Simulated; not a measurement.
**CH3NSi: molecular dynamics**

The run: molecular dynamics of CH3NSi. Method and program: RKS PBE-d3bj/6-31G*.

The geometry comes from this level: PBE0-D4/def2-TZVP. Figures and captions count atoms from 1; the log counts them from 0 in places.

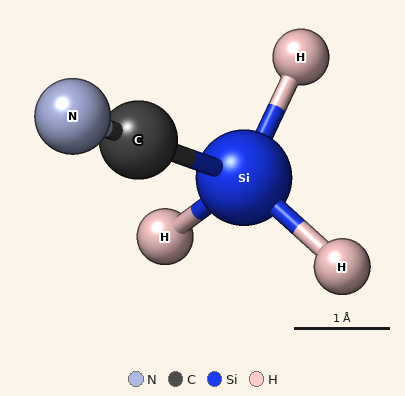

*The starting structure (ball-and-stick view, seen at an oblique angle).*

Bond lengths as drawn: C–N 1.15 Å, C–Si 1.85 Å and H–Si 1.48 Å.

### Input file
```yaml
crystal:
  periodic: [false, false, false]
  atoms:
    - {symbol: N, position_ang: [1.096306, -1.885168, 1.054185]}
    - {symbol: C, position_ang: [0.575969, -0.990760, 0.548729]}
    - {symbol: Si, position_ang: [-0.257320, 0.444212, -0.265378]}
    - {symbol: H, position_ang: [-1.415128, -0.083350, -1.019168]}
    - {symbol: H, position_ang: [0.729295, 1.077901, -1.166582]}
    - {symbol: H, position_ang: [-0.687021, 1.373165, 0.802013]}
basis:
  gaussian: {orbitals: "6-31G*"}
hamiltonian: {xc: {name: PBE}, dispersion: d3bj}
md: {timestep: 2 fs, n_steps: 20, ensemble: nvt_nose_hoover, temperature: 700, initial_velocities: maxwell_boltzmann, seed: 855}
```

Hardware: 4 threads of Arm Neoverse V2, 23 GiB of memory available, shared host.

Run as:
```bash
dft run in.yaml --threads 4 --pin off --events-out ev --progress --plain --max-ram 10444MiB
```

### The program's output
```
Functional definition: PBE
  name "PBE"
  cite "Perdew, Burke & Ernzerhof, Phys. Rev. Lett. 77, 3865 (1996) doi:10.1103/PhysRevLett.77.3865"
  parent pbe
  parameter kappa = 0.804
  parameter beta = 0.06672455060314922
  exchange = pbe_x(kappa = kappa, mu = beta*pi^2/3)
  correlation = pbe_c(beta = beta)
677 factors; their error is unknown
mean field evaluation 1: about -10441.1505 eV, gradient 3.9e1 eV
mean field evaluation 2: about -10426.4038 eV, gradient 8.4e1 eV
mean field evaluation 4: about -10444.8448 eV, gradient 4.3e0 eV
mean field evaluation 8: about -10444.8545 eV, gradient 1.3e-1 eV
mean field -10444.85447904 eV, -383.8413223280 hartree, gradient 1.7e-5 eV, S^2 0.000000; 0 other end points of the search recorded, 0 dependent functions left out
the calculation of the forces begins
reference -10444.85450813 eV, -383.8413233971 hartree; 15, 15 occupied and 40, 40 virtual orbitals, 677 factors
md step     0: t =     0.00 fs  T =   700.0 K  F+E_penalty+E_count = -10444.95306110 eV  E_kin = 0.361928 eV  conserved = -10444.59113310 eV  (24 SCF iters)
these checks for a lower state are left out or cut short: starts, cluster_reference, orbital_swaps, neighbouring_geometries, increment
677 factors; their error is unknown
mean field evaluation 16: about -10444.7122 eV, gradient 3.1e0 eV
mean field -10444.70218039 eV, -383.8357254559 hartree, gradient 1.2e-5 eV, S^2 0.000000; 0 other end points of the search recorded, 0 dependent functions left out
[... from here on the field's lines of each further geometry are left out, up to the last ...]
md step     1: t =     2.00 fs  T =   466.2 K  F+E_penalty+E_count = -10444.80067815 eV  E_kin = 0.241068 eV  conserved = -10444.55961792 eV  (28 SCF iters, 3 dispersion substeps)
md step     2: t =     4.00 fs  T =   335.5 K  F+E_penalty+E_count = -10444.73390416 eV  E_kin = 0.173482 eV  conserved = -10444.56048640 eV  (28 SCF iters, 3 dispersion substeps)
md step     3: t =     6.00 fs  T =   406.8 K  F+E_penalty+E_count = -10444.78010279 eV  E_kin = 0.210329 eV  conserved = -10444.56996934 eV  (28 SCF iters, 3 dispersion substeps)
md step     4: t =     8.00 fs  T =   429.1 K  F+E_penalty+E_count = -10444.79403528 eV  E_kin = 0.221873 eV  conserved = -10444.57257819 eV  (28 SCF iters, 3 dispersion substeps)
md step     5: t =    10.00 fs  T =   299.2 K  F+E_penalty+E_count = -10444.72526788 eV  E_kin = 0.154699 eV  conserved = -10444.57123600 eV  (28 SCF iters, 3 dispersion substeps)
md step     6: t =    12.00 fs  T =   253.4 K  F+E_penalty+E_count = -10444.68013210 eV  E_kin = 0.130998 eV  conserved = -10444.55005692 eV  (28 SCF iters, 3 dispersion substeps)
md step     7: t =    14.00 fs  T =   507.9 K  F+E_penalty+E_count = -10444.84903369 eV  E_kin = 0.262609 eV  conserved = -10444.58779981 eV  (27 SCF iters, 3 dispersion substeps)
md step     8: t =    16.00 fs  T =   481.3 K  F+E_penalty+E_count = -10444.81587914 eV  E_kin = 0.248830 eV  conserved = -10444.56907367 eV  (28 SCF iters, 3 dispersion substeps)
md step     9: t =    18.00 fs  T =   360.3 K  F+E_penalty+E_count = -10444.74334088 eV  E_kin = 0.186291 eV  conserved = -10444.55968338 eV  (28 SCF iters, 3 dispersion substeps)
md step    10: t =    20.00 fs  T =   402.8 K  F+E_penalty+E_count = -10444.77314680 eV  E_kin = 0.208245 eV  conserved = -10444.56816410 eV  (28 SCF iters, 3 dispersion substeps)
md step    11: t =    22.00 fs  T =   451.7 K  F+E_penalty+E_count = -10444.79842192 eV  E_kin = 0.233558 eV  conserved = -10444.56890956 eV  (28 SCF iters, 3 dispersion substeps)
md step    12: t =    24.00 fs  T =   392.1 K  F+E_penalty+E_count = -10444.77458007 eV  E_kin = 0.202726 eV  conserved = -10444.57673818 eV  (28 SCF iters, 3 dispersion substeps)
md step    13: t =    26.00 fs  T =   215.8 K  F+E_penalty+E_count = -10444.65967040 eV  E_kin = 0.111569 eV  conserved = -10444.55364739 eV  (28 SCF iters, 3 dispersion substeps)
md step    14: t =    28.00 fs  T =   315.1 K  F+E_penalty+E_count = -10444.73198634 eV  E_kin = 0.162927 eV  conserved = -10444.57526385 eV  (28 SCF iters, 3 dispersion substeps)
md step    15: t =    30.00 fs  T =   364.5 K  F+E_penalty+E_count = -10444.75942978 eV  E_kin = 0.188480 eV  conserved = -10444.57807819 eV  (27 SCF iters, 3 dispersion substeps)
md step    16: t =    32.00 fs  T =   212.9 K  F+E_penalty+E_count = -10444.65821576 eV  E_kin = 0.110089 eV  conserved = -10444.55610111 eV  (28 SCF iters, 3 dispersion substeps)
md step    17: t =    34.00 fs  T =   262.0 K  F+E_penalty+E_count = -10444.69321323 eV  E_kin = 0.135456 eV  conserved = -10444.56650170 eV  (25 SCF iters, 3 dispersion substeps)
md step    18: t =    36.00 fs  T =   381.7 K  F+E_penalty+E_count = -10444.75582247 eV  E_kin = 0.197361 eV  conserved = -10444.56834011 eV  (28 SCF iters, 3 dispersion substeps)
md step    19: t =    38.00 fs  T =   423.6 K  F+E_penalty+E_count = -10444.78093187 eV  E_kin = 0.219015 eV  conserved = -10444.57329792 eV  (28 SCF iters, 3 dispersion substeps)
the calculation of the forces begins
reference -10444.62131424 eV, -383.8327536797 hartree; 15, 15 occupied and 40, 40 virtual orbitals, 677 factors
677 factors; their error is unknown
mean field -10444.62128491 eV, -383.8327526020 hartree, gradient 1.9e-5 eV, S^2 0.000000; 1 other end points of the search recorded, 0 dependent functions left out
the calculation of the forces begins
reference -10444.62131424 eV, -383.8327536797 hartree; 15, 15 occupied and 40, 40 virtual orbitals, 677 factors
md step    20: t =    40.00 fs  T =   322.6 K  F+E_penalty+E_count = -10444.71875745 eV  E_kin = 0.166775 eV  conserved = -10444.56482737 eV  (24 SCF iters, 3 dispersion substeps)
```

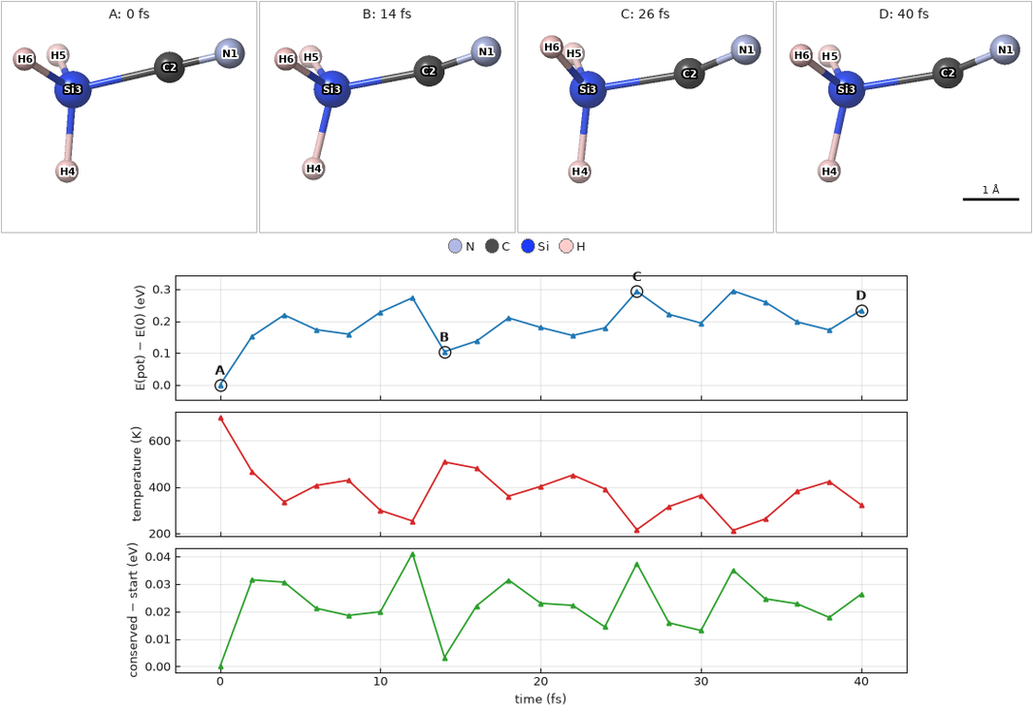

*Frames of the molecular dynamics (ball-and-stick, seen at a tilt) above the curves, on which the letters mark them.*

The trajectory kept here has 21 frames over 40 fs. The temperature starts at 700 K, ranges from 213 to 700 K and averages 340 K over the second half. The potential energy ends 0.234 eV above its first value. The conserved quantity stays within 0.041 eV. After an unweighted best fit of the last frame on the first, the root-mean-square displacement is 0.12 Å.

```
Total energy: -10444.71878678 eV, -383.8363357295 hartree
Atom 0 at     1.120732    -1.866792     1.150491 Å, force    -1.307479     1.703560    -1.979494 eV/Å
Atom 1 at     0.571654    -1.080826     0.421308 Å, force     1.021159    -1.186756     1.947904 eV/Å
Atom 2 at    -0.261067     0.465104    -0.266854 Å, force    -1.798673    -0.640936     2.113856 eV/Å
Atom 3 at    -1.514400     0.123555    -1.029883 Å, force     0.228642    -0.100231     0.099017 eV/Å
Atom 4 at     0.650140     1.119620    -1.102097 Å, force     1.381636     0.988422    -1.188322 eV/Å
Atom 5 at    -0.692195     1.360280     0.969408 Å, force     0.474715    -0.764059    -0.992960 eV/Å
Dipole moment:    -0.269787     0.494815    -0.344476 e Å
```

### Trajectory as extended XYZ (Å, eV, eV/Å), 21 frames, from step=0 to step=20
```
6
Properties=species:S:1:pos:R:3:forces:R:3 step=0 time_fs=0.0 energy=-10444.95306 temperature=700.0
N     1.0963   -1.8852    1.0542    1.3105  -2.2543   1.2760
C     0.5760   -0.9908    0.5487   -1.2335   2.1225  -1.2023
Si   -0.2573    0.4442   -0.2654    0.0838  -0.1444   0.0819
H    -1.4151   -0.0833   -1.0192   -0.2198  -0.0597  -0.1492
H     0.7293    1.0779   -1.1666    0.1524   0.1420  -0.1745
H    -0.6870    1.3732    0.8020   -0.0934   0.1939   0.1680
6
Properties=species:S:1:pos:R:3:forces:R:3 step=1 time_fs=2.0 energy=-10444.80068 temperature=466.2
N     1.0922   -1.8722    1.0570    1.9531  -3.3174   1.9388
C     0.5745   -0.9978    0.5373   -1.8216   3.0944  -1.8309
Si   -0.2551    0.4377   -0.2581    1.1412   0.1395  -1.8412
H    -1.4421   -0.0266   -1.0157   -0.0964  -0.1648  -0.1479
H     0.7762    1.1460   -1.2379   -0.8635  -0.6305   0.8681
H    -0.6943    1.3319    0.7638   -0.3128   0.8787   1.0131
6
Properties=species:S:1:pos:R:3:forces:R:3 step=2 time_fs=4.0 energy=-10444.73390 temperature=335.5
N     1.0935   -1.8683    1.0651    1.0525  -1.7807   1.0430
C     0.5672   -0.9948    0.5200   -0.7476   1.2451  -0.7708
Si   -0.2513    0.4314   -0.2533    0.8991   0.8451  -2.4778
H    -1.4729    0.0238   -1.0180    0.1546  -0.2038  -0.0442
H     0.7899    1.1900   -1.2760   -1.1483  -0.9300   1.2411
H    -0.7136    1.3242    0.7644   -0.2103   0.8243   1.0088
6
Properties=species:S:1:pos:R:3:forces:R:3 step=3 time_fs=6.0 energy=-10444.78010 temperature=406.8
N     1.0977   -1.8693    1.0761   -0.3851   0.5792  -0.4787
C     0.5575   -0.9879    0.5002    0.9223  -1.5424   0.9798
Si   -0.2463    0.4263   -0.2519   -0.1384   1.9773  -1.9614
H    -1.4977    0.0665   -1.0219    0.3660  -0.2302   0.0762
H     0.7597    1.1984   -1.2665   -0.9641  -0.8844   1.1494
H    -0.7410    1.3481    0.8037    0.1993   0.1005   0.2348
6
Properties=species:S:1:pos:R:3:forces:R:3 step=4 time_fs=8.0 energy=-10444.79404 temperature=429.1
N     1.1008   -1.8688    1.0858   -1.2410   1.9245  -1.4435
C     0.5507   -0.9859    0.4835    1.9306  -3.1805   2.1015
Si   -0.2415    0.4239   -0.2533   -1.3768   2.4479  -0.8481
H    -1.5084    0.1003   -1.0229    0.4083  -0.2760   0.1292
H     0.6926    1.1729   -1.2130   -0.2455  -0.4007   0.5021
H    -0.7607    1.3759    0.8519    0.5243  -0.5152  -0.4411
6
Properties=species:S:1:pos:R:3:forces:R:3 step=5 time_fs=10.0 energy=-10444.72527 temperature=299.2
N     1.1006   -1.8629    1.0916   -1.1522   1.7298  -1.3950
C     0.5502   -0.9941    0.4736    1.8121  -2.9453   2.0340
Si   -0.2385    0.4248   -0.2558   -2.6852   1.6224   0.8667
H    -1.5036    0.1236   -1.0190    0.2508  -0.3427   0.0739
H     0.6160    1.1320   -1.1403    1.1530   0.6833  -0.8725
H    -0.7604    1.3840    0.8833    0.6216  -0.7476  -0.7071
6
Properties=species:S:1:pos:R:3:forces:R:3 step=6 time_fs=12.0 energy=-10444.68013 temperature=253.4
N     1.0971   -1.8523    1.0935   -0.1343   0.0944  -0.2763
C     0.5554   -1.0118    0.4703    0.6100  -0.9647   0.7381
Si   -0.2393    0.4280   -0.2571   -3.0216   0.4687   1.9516
H    -1.4891    0.1338   -1.0122   -0.0260  -0.4037  -0.0715
H     0.5835    1.1172   -1.1009    2.0645   1.4165  -1.7806
H    -0.7362    1.3634    0.8876    0.5074  -0.6112  -0.5613
6
Properties=species:S:1:pos:R:3:forces:R:3 step=7 time_fs=14.0 energy=-10444.84903 temperature=507.9
N     1.0933   -1.8414    1.0946    1.3352  -2.1751   1.4287
C     0.5627   -1.0327    0.4693   -1.0733   1.7297  -1.1825
Si   -0.2442    0.4318   -0.2557   -1.1603   0.4639   0.6217
H    -1.4757    0.1285   -1.0082   -0.2417  -0.4091  -0.2110
H     0.6300    1.1568   -1.1297    0.9402   0.4944  -0.6811
H    -0.6926    1.3194    0.8704    0.2000  -0.1038   0.0243
6
Properties=species:S:1:pos:R:3:forces:R:3 step=8 time_fs=16.0 energy=-10444.81588 temperature=481.3
N     1.0931   -1.8364    1.0996    1.9987  -3.1559   2.2464
C     0.5665   -1.0479    0.4644   -1.8661   2.9914  -2.1394
Si   -0.2507    0.4362   -0.2535    0.7130   0.4199  -1.3200
H    -1.4714    0.1076   -1.0122   -0.2304  -0.3095  -0.2108
H     0.7127    1.2153   -1.1846   -0.4253  -0.5519   0.5566
H    -0.6412    1.2713    0.8541   -0.1899   0.6060   0.8673
6
Properties=species:S:1:pos:R:3:forces:R:3 step=9 time_fs=18.0 energy=-10444.74334 temperature=360.3
N     1.0984   -1.8402    1.1109    1.0729  -1.7593   1.1474
C     0.5643   -1.0536    0.4528   -0.9521   1.6615  -1.0698
Si   -0.2562    0.4413   -0.2531    1.3405   0.3372  -2.2000
H    -1.4760    0.0748   -1.0243   -0.0185  -0.1109  -0.0508
H     0.7791    1.2527   -1.2182   -1.0892  -0.9776   1.0621
H    -0.5971    1.2464    0.8710   -0.3536   0.8490   1.1111
6
Properties=species:S:1:pos:R:3:forces:R:3 step=10 time_fs=20.0 energy=-10444.77315 temperature=402.8
N     1.1068   -1.8488    1.1254   -0.4748   0.4998  -0.7748
C     0.5590   -1.0540    0.4376    0.6347  -0.6339   0.8826
Si   -0.2599    0.4468   -0.2557    1.0935   0.6566  -1.6266
H    -1.4813    0.0376   -1.0384    0.2006   0.1110   0.1426
H     0.8039    1.2527   -1.2112   -1.2266  -0.9773   1.0668
H    -0.5665    1.2541    0.9305   -0.2273   0.3437   0.3094
6
Properties=species:S:1:pos:R:3:forces:R:3 step=11 time_fs=22.0 energy=-10444.79842 temperature=451.7
N     1.1138   -1.8561    1.1377   -1.4897   1.9368  -2.0855
C     0.5558   -1.0564    0.4253    1.6436  -2.0419   2.2072
Si   -0.2621    0.4532   -0.2605    0.5362   0.6805  -0.3601
H    -1.4789    0.0047   -1.0471    0.2728   0.2745   0.2448
H     0.7817    1.2153   -1.1633   -0.8632  -0.6061   0.6360
H    -0.5445    1.2748    1.0020   -0.0996  -0.2439  -0.6424
6
Properties=species:S:1:pos:R:3:forces:R:3 step=12 time_fs=24.0 energy=-10444.77458 temperature=392.1
N     1.1167   -1.8580    1.1443   -1.6054   2.0679  -2.2746
C     0.5578   -1.0654    0.4200    1.6606  -1.9899   2.3478
Si   -0.2636    0.4606   -0.2659   -0.4076  -0.1853   1.2666
H    -1.4661   -0.0178   -1.0463    0.1553   0.3362   0.2105
H     0.7264    1.1545   -1.0909    0.2773   0.2908  -0.4179
H    -0.5263    1.2863    1.0490   -0.0802  -0.5197  -1.1324
6
Properties=species:S:1:pos:R:3:forces:R:3 step=13 time_fs=26.0 energy=-10444.65967 temperature=215.8
N     1.1152   -1.8543    1.1447   -0.8241   0.9379  -1.2940
C     0.5652   -1.0808    0.4223    0.7106  -0.5549   1.2598
Si   -0.2656    0.4677   -0.2695   -1.4047  -1.5506   2.7569
H    -1.4473   -0.0274   -1.0375   -0.1088   0.2932   0.0581
H     0.6816    1.1048   -1.0344    1.7698   1.3463  -1.6826
H    -0.5111    1.2779    1.0527   -0.1428  -0.4719  -1.0982
6
Properties=species:S:1:pos:R:3:forces:R:3 step=14 time_fs=28.0 energy=-10444.73199 temperature=315.1
N     1.1115   -1.8479    1.1414    0.5686  -1.0260   0.5223
C     0.5749   -1.0980    0.4286   -0.8570   1.7246  -0.6794
Si   -0.2696    0.4728   -0.2693   -0.4028  -1.8478   2.1475
H    -1.4326   -0.0258   -1.0265   -0.3852   0.1945  -0.1319
H     0.7045    1.1065   -1.0422    1.3471   1.0529  -1.3475
H    -0.5014    1.2513    1.0143   -0.2708  -0.0983  -0.5110
6
Properties=species:S:1:pos:R:3:forces:R:3 step=15 time_fs=30.0 energy=-10444.75943 temperature=364.5
N     1.1092   -1.8444    1.1396    1.6121  -2.4801   1.9101
C     0.5819   -1.1097    0.4328   -2.0197   3.3884  -2.1486
Si   -0.2741    0.4752   -0.2662    1.6025  -1.5909  -0.0599
H    -1.4326   -0.0168   -1.0205   -0.4674   0.1361  -0.2232
H     0.7791    1.1487   -1.1018   -0.2840  -0.0139  -0.0316
H    -0.5020    1.2210    0.9562   -0.4436   0.5604   0.5532
6
Properties=species:S:1:pos:R:3:forces:R:3 step=16 time_fs=32.0 energy=-10444.65822 temperature=212.9
N     1.1115   -1.8476    1.1431    1.2411  -1.9542   1.4146
C     0.5824   -1.1105    0.4300   -1.6778   2.8999  -1.6557
Si   -0.2764    0.4756   -0.2632    2.4458  -1.4800  -1.6313
H    -1.4506   -0.0025   -1.0230   -0.2645   0.1642  -0.1405
H     0.8431    1.1904   -1.1627   -1.2191  -0.6234   0.7645
H    -0.5197    1.2120    0.9191   -0.5255   0.9937   1.2485
6
Properties=species:S:1:pos:R:3:forces:R:3 step=17 time_fs=34.0 energy=-10444.69321 temperature=262.0
N     1.1171   -1.8563    1.1505   -0.1443  -0.0047  -0.4506
C     0.5774   -1.1020    0.4220   -0.2450   0.8342   0.2763
Si   -0.2754    0.4738   -0.2624    2.0775  -0.8398  -1.5228
H    -1.4788    0.0181   -1.0309    0.0739   0.2124   0.0346
H     0.8605    1.2083   -1.1944   -1.4436  -0.7915   1.0154
H    -0.5575    1.2411    0.9298   -0.3186   0.5894   0.6472
6
Properties=species:S:1:pos:R:3:forces:R:3 step=18 time_fs=36.0 energy=-10444.75582 temperature=381.7
N     1.1224   -1.8651    1.1567   -1.3430   1.7014  -2.0592
C     0.5717   -1.0908    0.4148    1.0272  -1.0498   1.9747
Si   -0.2715    0.4709   -0.2637    1.0866  -0.0492  -0.5507
H    -1.5042    0.0470   -1.0376    0.3348   0.1974   0.1730
H     0.8225    1.1959   -1.1873   -1.1519  -0.6417   0.8564
H    -0.6077    1.2929    0.9654    0.0463  -0.1582  -0.3941
6
Properties=species:S:1:pos:R:3:forces:R:3 step=19 time_fs=38.0 energy=-10444.78093 temperature=423.6
N     1.1240   -1.8691    1.1572   -1.7652   2.3281  -2.6101
C     0.5693   -1.0829    0.4139    1.4931  -1.8034   2.5845
Si   -0.2661    0.4680   -0.2657   -0.2617   0.0835   0.6617
H    -1.5168    0.0835   -1.0376    0.3942   0.0886   0.2007
H     0.7402    1.1589   -1.1473   -0.1957  -0.0542   0.1323
H    -0.6563    1.3388    0.9859    0.3353  -0.6425  -0.9690
6
Properties=species:S:1:pos:R:3:forces:R:3 step=20 time_fs=40.0 energy=-10444.71876 temperature=322.6
N     1.1207   -1.8668    1.1505   -1.3075   1.7036  -1.9795
C     0.5717   -1.0808    0.4213    1.0212  -1.1868   1.9479
Si   -0.2611    0.4651   -0.2669   -1.7987  -0.6409   2.1139
H    -1.5144    0.1236   -1.0299    0.2286  -0.1002   0.0990
H     0.6501    1.1196   -1.1021    1.3816   0.9884  -1.1883
H    -0.6922    1.3603    0.9694    0.4747  -0.7641  -0.9930
```

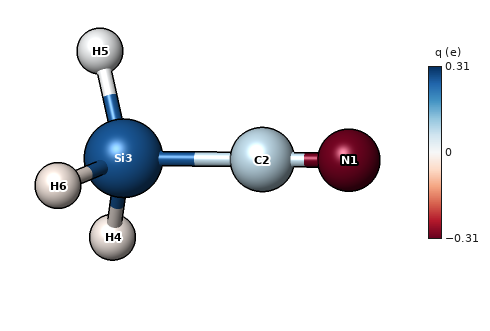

*Mulliken charges, as the colour of each atom (ball-and-stick view, seen at a tilt; atoms are numbered from 1 in the order of the input).*

By element: N −0.30, C +0.08, Si +0.26 and H −0.03 to +0.01 e.

### Results in brief

```json
{"quantity": "outcome", "value": "finished"}
{"quantity": "mean temperature over the second half", "value": "340 K"}
{"quantity": "trajectory", "value": "20 steps, 40 fs"}
{"quantity": "ensemble", "value": "nvt_nose_hoover"}
{"quantity": "temperature in the input", "value": "700 K"}
{"quantity": "time step", "value": "2 fs"}
{"quantity": "potential energy (last step)", "value": "−10444.7188 eV"}
{"quantity": "mean-field energy (last step)", "value": "−10444.6213 eV"}
{"quantity": "dispersion energy (last step)", "value": "−0.0975 eV"}
{"quantity": "SCF solution under orbital rotations (last step)", "value": "stable"}
{"quantity": "largest force (length of the vector) (last step)", "value": "2.921 eV/Å"}
{"quantity": "dipole moment (last step)", "value": "3.17 D"}
{"quantity": "wall time", "value": "6.5 s (CPU time 22 s)"}
{"quantity": "peak memory", "value": "0.3 GiB"}
```

So short a trajectory is not equilibrated. The temperature stays far from the 700 K of the thermostat over the second half: the run isn't equilibrated.
